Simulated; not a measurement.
# Cl5HMoO: one molecule under many settings

Aim: run Cl5HMoO under a spread of inputs, and see what each costs and gives.

Method: the settings change from run to run; program: unnamed code, Gaussian basis.

## Step 1: The molecule

The geometry comes from an earlier relaxation with PBE0-D4 in a triple-zeta def2 set; it is a stationary point, not always the lowest conformer. Mo takes a core potential in def2 sets; no spin-orbit term is included.

SMILES `[OH][Mo]([Cl])([Cl])([Cl])([Cl])[Cl]`, 8 atoms, charge 0, spin multiplicity 1.

Atoms are counted from 1 here; the program's logs count them from 0.

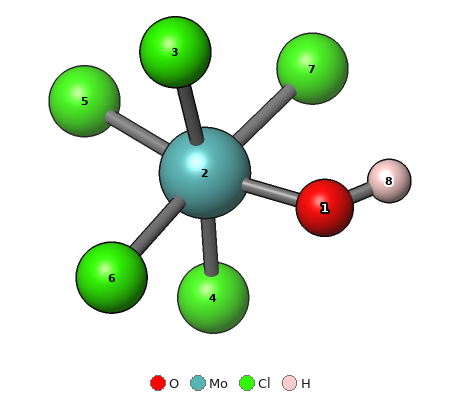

The geometry (oxygen red, molybdenum teal, chlorine green, hydrogen pink); atoms are numbered from 1 in the order of the file.

## Step 2: revPBE0/def2-mTZVP

Options: unrestricted orbitals, atoms shaken by 0.03 Å, high accuracy.

Contents of in.yaml:

```yaml
crystal:
  periodic: [false, false, false]
  atoms:
    - {symbol: O, position_ang: [-0.565245, -1.333856, 0.596375]}
    - {symbol: Mo, position_ang: [-0.061055, 0.342962, 0.020338]}
    - {symbol: Cl, position_ang: [1.348413, 0.646772, 1.802201]}
    - {symbol: Cl, position_ang: [-1.462922, 0.218400, -1.750126]}
    - {symbol: Cl, position_ang: [1.009216, 1.955804, -1.007775]}
    - {symbol: Cl, position_ang: [-1.619290, 1.457328, 1.144754]}
    - {symbol: Cl, position_ang: [1.561252, -1.095107, -1.091936]}
    - {symbol: H, position_ang: [-0.163001, -2.178340, 0.337515]}
basis:
  gaussian: {orbitals: def2-mTZVP}
magnetization: {spin_polarized: true, initial_magnetization: 0}
hamiltonian: {xc: {name: revPBE0}}
accuracy: high
```

Launch:

```
$ dft run in.yaml --threads 2 --pin off --events-out ev --progress --plain --max-ram 32768MiB --backend cpu
```

The program printed:

```text
Functional definition: revPBE0
  name "revPBE0"
  cite "Zhang & Yang, Phys. Rev. Lett. 80, 890 (1998) doi:10.1103/PhysRevLett.80.890"
  cite "Adamo & Barone, J. Chem. Phys. 110, 6158 (1999) doi:10.1063/1.478522"
  cite "Perdew, Burke & Ernzerhof, Phys. Rev. Lett. 77, 3865 (1996) doi:10.1103/PhysRevLett.77.3865"
  parameter a = 0.25
  parameter kappa = 1.245
  parameter beta = 0.06672455060314922
  exchange = (1 - a)*pbe_x(kappa = kappa, mu = beta*pi^2/3) + a*exact_x
  correlation = pbe_c(beta = beta)
3289 factors; integrals over basis functions are off by at most 1.4e-8 eV
mean field evaluation 1: about -66517.0881 eV, gradient 5.2e1 eV
mean field evaluation 2: about -66257.8986 eV, gradient 2.4e2 eV
mean field evaluation 4: about -66524.5031 eV, gradient 2.3e1 eV
mean field evaluation 8: about -66527.4636 eV, gradient 4.3e-1 eV
mean field evaluation 16: about -66527.7646 eV, gradient 2.3e-3 eV
mean field evaluation 32: about -66527.7646 eV, gradient 9.6e-8 eV
mean field -66527.76455318 eV, -2444.8502531908 hartree, gradient 9.6e-8 eV, S^2 0.000000; 2 other end points of the search recorded, 0 dependent functions left out
reference -66527.76455884 eV, -2444.8502533989 hartree; 54, 54 occupied and 116, 116 virtual orbitals, 3289 factors
Total energy: -66527.76455884 eV, -2444.8502533989 hartree
```

Wall time 38 s (2 threads of AMD EPYC 7R13, shared host); peak memory 1.6 GiB.

⟨S²⟩ 0.000.

## Step 3: CAM-B3LYP/def2-mTZVP

Set apart from the defaults: charge +1, multiplicity 2, D3(BJ) with three-body dispersion, the search for lower states set to light.

Contents of in.yaml:

```yaml
crystal:
  periodic: [false, false, false]
  atoms:
    - {symbol: O, position_ang: [-0.573303, -1.354346, 0.604677]}
    - {symbol: Mo, position_ang: [-0.046205, 0.294880, 0.005746]}
    - {symbol: Cl, position_ang: [1.346610, 0.626259, 1.787898]}
    - {symbol: Cl, position_ang: [-1.499820, 0.246604, -1.758175]}
    - {symbol: Cl, position_ang: [1.037498, 1.988034, -1.046314]}
    - {symbol: Cl, position_ang: [-1.625467, 1.453649, 1.148897]}
    - {symbol: Cl, position_ang: [1.528261, -1.056006, -1.112429]}
    - {symbol: H, position_ang: [-0.167585, -2.199085, 0.369700]}
basis:
  gaussian: {orbitals: def2-mTZVP}
total_charge: 1
magnetization: {spin_polarized: true, initial_magnetization: 1}
hamiltonian: {xc: {name: CAM-B3LYP}, dispersion: d3bjatm}
scf: {lower_state_search: light}
output: {forces: true}
```

Launched as before.

The program printed, shortened:

```text
Functional definition: CAM-B3LYP
  name "CAM-B3LYP"
  cite "Yanai, Tew & Handy, Chem. Phys. Lett. 393, 51 (2004) doi:10.1016/j.cplett.2004.06.011"
  cite "Iikura, Tsuneda, Yanai & Hirao, J. Chem. Phys. 115, 3540 (2001) doi:10.1063/1.1383587"
  cite "Becke, Phys. Rev. A 38, 3098 (1988) doi:10.1103/PhysRevA.38.3098"
  cite "Lee, Yang & Parr, Phys. Rev. B 37, 785 (1988) doi:10.1103/PhysRevB.37.785"
  cite "Vosko, Wilk & Nusair, Can. J. Phys. 58, 1200 (1980) doi:10.1139/p80-159"
[...]
  # Exact exchange under (alpha + beta erf(omega r))/r, Becke's under what is left of 1/r.
[...]
1552 factors; integrals over basis functions are off by at most 9.3e-4 eV
464 factors; integrals over basis functions are off by at most 1.2e-5 eV
[...]
mean field -66527.30241468 eV, -2444.8332699144 hartree, gradient 5.8e-6 eV, S^2 0.773918; 12 other end points of the search recorded, 0 dependent functions left out
[...]
reference -66527.30257801 eV, -2444.8332759167 hartree; 54, 53 occupied and 116, 117 virtual orbitals, 1552 factors
Total energy: -66527.77868872 eV, -2444.8507726623 hartree
Atom 0 at    -0.573303    -1.354346     0.604677 Å, force     0.209287     0.070051    -0.173152 eV/Å
Atom 1 at    -0.046205     0.294880     0.005746 Å, force    -3.278071     0.378193     2.585495 eV/Å
Atom 2 at     1.346610     0.626259     1.787898 Å, force     0.062155    -0.080491    -0.302556 eV/Å
Atom 3 at    -1.499820     0.246604    -1.758175 Å, force     0.317015    -0.048457     0.012667 eV/Å
Atom 4 at     1.037498     1.988034    -1.046314 Å, force     1.156819     0.325573    -0.961535 eV/Å
Atom 5 at    -1.625467     1.453649     1.148897 Å, force     0.354450    -0.117233    -0.269849 eV/Å
Atom 6 at     1.528261    -1.056006    -1.112429 Å, force     1.362354     0.073496    -1.102104 eV/Å
Atom 7 at    -0.167585    -2.199085     0.369700 Å, force    -0.184009    -0.601131     0.211035 eV/Å
Dipole moment:     0.267337    -0.499015    -0.160563 e Å
```

Wall time 2.8 min (2 threads of AMD EPYC 7R13, shared host); peak memory 1.3 GiB.

Largest force 4.192 eV/Å, ⟨S²⟩ 0.774.

## Step 4: PBE0/x2c-TZVPPall

Set apart from the defaults: a grid of angular degree 23, D3(BJ) with three-body dispersion, the search for lower states set to full.

in.yaml, as its differences from that of step 3:

```diff
@@ -12,7 +12,5 @@
 basis:
-  gaussian: {orbitals: def2-mTZVP}
-total_charge: 1
-magnetization: {spin_polarized: true, initial_magnetization: 1}
-hamiltonian: {xc: {name: CAM-B3LYP}, dispersion: d3bjatm}
-scf: {lower_state_search: light}
+  gaussian: {orbitals: x2c-TZVPPall, final_grid: {core_spheres: 8, valence_spheres: 7, degree: 23}}
+hamiltonian: {xc: {name: PBE0}, dispersion: d3bjatm}
+scf: {lower_state_search: full}
 output: {forces: true}
```

Launch:

```
$ dft run in.yaml --threads 2 --pin off --events-out ev --progress --plain --max-ram 32768MiB --backend cuda --devices 0, --max-vram 18GiB
```

The program printed, shortened:

```text
Functional definition: PBE0
  name "PBE0"
  cite "Adamo & Barone, J. Chem. Phys. 110, 6158 (1999) doi:10.1063/1.478522"
  cite "Perdew, Burke & Ernzerhof, Phys. Rev. Lett. 77, 3865 (1996) doi:10.1103/PhysRevLett.77.3865"
  parent pbe
[...]
2339 factors; their error is unknown
[...]
mean field -175013.12754673 eV, -6431.6138091839 hartree, gradient 5.2e-5 eV, S^2 0.000000; 4 other end points of the search recorded, 0 dependent functions left out
[...]
reference -175013.12759985 eV, -6431.6138111358 hartree; 68, 68 occupied and 266, 266 virtual orbitals, 2339 factors
Total energy: -175013.57747927 eV, -6431.6303438997 hartree
Relativity: scalar
Atom 0 at    -0.573303    -1.354346     0.604677 Å, force     0.013217    -0.063703    -0.001821 eV/Å
Atom 1 at    -0.046205     0.294880     0.005746 Å, force     0.044439    -0.035081    -0.037009 eV/Å
Atom 2 at     1.346610     0.626259     1.787898 Å, force    -0.021522    -0.000068    -0.020416 eV/Å
Atom 3 at    -1.499820     0.246604    -1.758175 Å, force     0.016736     0.003078     0.024970 eV/Å
Atom 4 at     1.037498     1.988034    -1.046314 Å, force    -0.017160    -0.023548     0.018075 eV/Å
Atom 5 at    -1.625467     1.453649     1.148897 Å, force     0.006449    -0.006068    -0.002560 eV/Å
Atom 6 at     1.528261    -1.056006    -1.112429 Å, force    -0.020268     0.019343     0.013314 eV/Å
Atom 7 at    -0.167585    -2.199085     0.369700 Å, force    -0.021891     0.106048     0.005447 eV/Å
Dipole moment:    -0.113054    -0.292872     0.122611 e Å
```

Wall time 25 s (1 × H100 (card shared with other runs) with 2 threads of AMD EPYC 7R13, shared host); peak host memory 1.1 GiB.

Largest force 0.108 eV/Å, dipole 1.62 D.

## Step 5: r2SCANh/x2c-TZVPPall

Set apart from the defaults: a grid of angular degree 11, D4 dispersion.

in.yaml, as its differences from that of step 4:

```diff
@@ -12,5 +12,4 @@
 basis:
-  gaussian: {orbitals: x2c-TZVPPall, final_grid: {core_spheres: 8, valence_spheres: 7, degree: 23}}
-hamiltonian: {xc: {name: PBE0}, dispersion: d3bjatm}
-scf: {lower_state_search: full}
+  gaussian: {orbitals: x2c-TZVPPall, final_grid: {core_spheres: 5, valence_spheres: 4, degree: 11}}
+hamiltonian: {xc: {name: r2SCANh}, dispersion: d4}
 output: {forces: true}
```

The command is unchanged.

The program printed, shortened:

```text
Functional definition: r2SCANh
  name "r2SCANh"
  cite "Bursch, Neugebauer, Ehlert & Grimme, J. Chem. Phys. 156, 134105 (2022) doi:10.1063/5.0086040"
  cite "Furness, Kaplan, Ning, Perdew & Sun, J. Phys. Chem. Lett. 11, 8208 (2020) doi:10.1021/acs.jpclett.0c02405"
  cite "Furness, Kaplan, Ning, Perdew & Sun, J. Phys. Chem. Lett. 11, 9248 (2020) doi:10.1021/acs.jpclett.0c03077"
  parent r2scan
[...]
2258 factors; their error is unknown
[...]
mean field -175039.32598933 eV, -6432.5765841915 hartree, gradient 5.1e-5 eV, S^2 0.000000; 0 other end points of the search recorded, 0 dependent functions left out
[...]
reference -175039.32600405 eV, -6432.5765847323 hartree; 68, 68 occupied and 266, 266 virtual orbitals, 2258 factors
Total energy: -175039.44766912 eV, -6432.5810558411 hartree
Relativity: scalar
Atom 0 at    -0.573303    -1.354346     0.604677 Å, force    -0.087552    -0.370622     0.114761 eV/Å
Atom 1 at    -0.046205     0.294880     0.005746 Å, force     0.045546     0.312421    -0.077341 eV/Å
Atom 2 at     1.346610     0.626259     1.787898 Å, force     0.062636    -0.034653     0.082257 eV/Å
Atom 3 at    -1.499820     0.246604    -1.758175 Å, force    -0.060323    -0.054475    -0.073432 eV/Å
Atom 4 at     1.037498     1.988034    -1.046314 Å, force     0.039505     0.117027    -0.041887 eV/Å
Atom 5 at    -1.625467     1.453649     1.148897 Å, force    -0.088219     0.062206     0.067075 eV/Å
Atom 6 at     1.528261    -1.056006    -1.112429 Å, force     0.112980    -0.128164    -0.076811 eV/Å
Atom 7 at    -0.167585    -2.199085     0.369700 Å, force    -0.024573     0.096258     0.005379 eV/Å
Dipole moment:    -0.117422    -0.294696     0.126348 e Å
```

Run time: 19 s. Hardware: 1 × H100 (card shared with other runs) with 2 threads of AMD EPYC 7R13, shared host; peak host memory 1.1 GiB.

Largest force 0.398 eV/Å, dipole 1.64 D.

## Step 6: BHLYP/def2-TZVPD

Options: charge -1, multiplicity 2.

in.yaml, as its differences from that of step 5:

```diff
@@ -12,4 +12,5 @@
 basis:
-  gaussian: {orbitals: x2c-TZVPPall, final_grid: {core_spheres: 5, valence_spheres: 4, degree: 11}}
-hamiltonian: {xc: {name: r2SCANh}, dispersion: d4}
-output: {forces: true}
+  gaussian: {orbitals: def2-TZVPD}
+total_charge: -1
+magnetization: {spin_polarized: true, initial_magnetization: 1}
+hamiltonian: {xc: {name: BHLYP}}
```

Launched as before.

The program printed:

```text
Functional definition: BHLYP
  name "BHLYP"
  cite "Becke, J. Chem. Phys. 98, 1372 (1993) doi:10.1063/1.464304"
  cite "Becke, Phys. Rev. A 38, 3098 (1988) doi:10.1103/PhysRevA.38.3098"
  cite "Lee, Yang & Parr, Phys. Rev. B 37, 785 (1988) doi:10.1103/PhysRevB.37.785"
  parameter a = 0.5
  exchange = (1 - a)*b88_x + a*exact_x
  correlation = lyp_c
2327 factors; their error is unknown
mean field evaluation 1: about -66530.9810 eV, gradient 4.5e1 eV
mean field evaluation 2: about -66443.3516 eV, gradient 1.7e2 eV
mean field evaluation 4: about -66538.9735 eV, gradient 1.0e1 eV
mean field evaluation 8: about -66539.3931 eV, gradient 2.0e-1 eV
mean field evaluation 16: about -66539.8369 eV, gradient 3.9e-3 eV
mean field evaluation 32: about -66539.8369 eV, gradient 8.4e-5 eV
mean field -66539.83694379 eV, -2445.2939053630 hartree, gradient 2.3e-5 eV, S^2 0.757419; 4 other end points of the search recorded, 0 dependent functions left out
reference -66539.83716740 eV, -2445.2939135805 hartree; 55, 54 occupied and 264, 265 virtual orbitals, 2327 factors
Total energy: -66539.83716740 eV, -2445.2939135805 hartree
```

It took 20 s on 1 × H100 (card shared with other runs) with 2 threads of AMD EPYC 7R13, shared host; peak host memory 1 GiB.

⟨S²⟩ 0.757.

(Continued in part 2 of 2.)
